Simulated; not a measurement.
# Structure of Ge₃N₄

Ge₃N₄ in the trigonal space group P31c, with a = 8.230 Å and c = 5.951 Å. The picture shows the structure after relaxing cell and atoms with PBEsol.

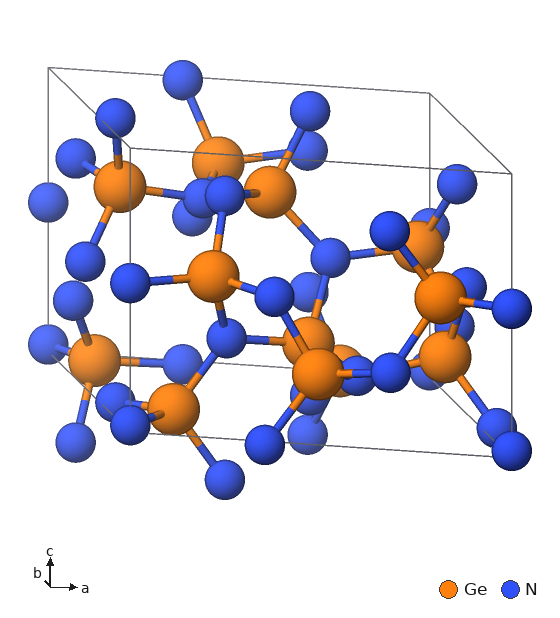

Thin lines mark the conventional cell. Atoms beyond the cell are drawn where they complete the neighbours of those inside.

Each Ge has four N neighbours, 1.83–1.85 Å away, at the corners of a tetrahedron. The GeN₄ tetrahedra share corners with one another. Each N is bound to three Ge. The bonds link all atoms into one three-dimensional net.

With 4 formula units in a cell of 349.1 Å³ the density is 5.21 g/cm³. The run says nothing on whether this crystal structure is the stable one.

Measured cost: 2.1 min on 4 threads of Arm Neoverse N1, shared host (cell relaxation, PBEsol, Ge3N4, 28 atoms, k-mesh 4×4×5, cutoff 420 eV).
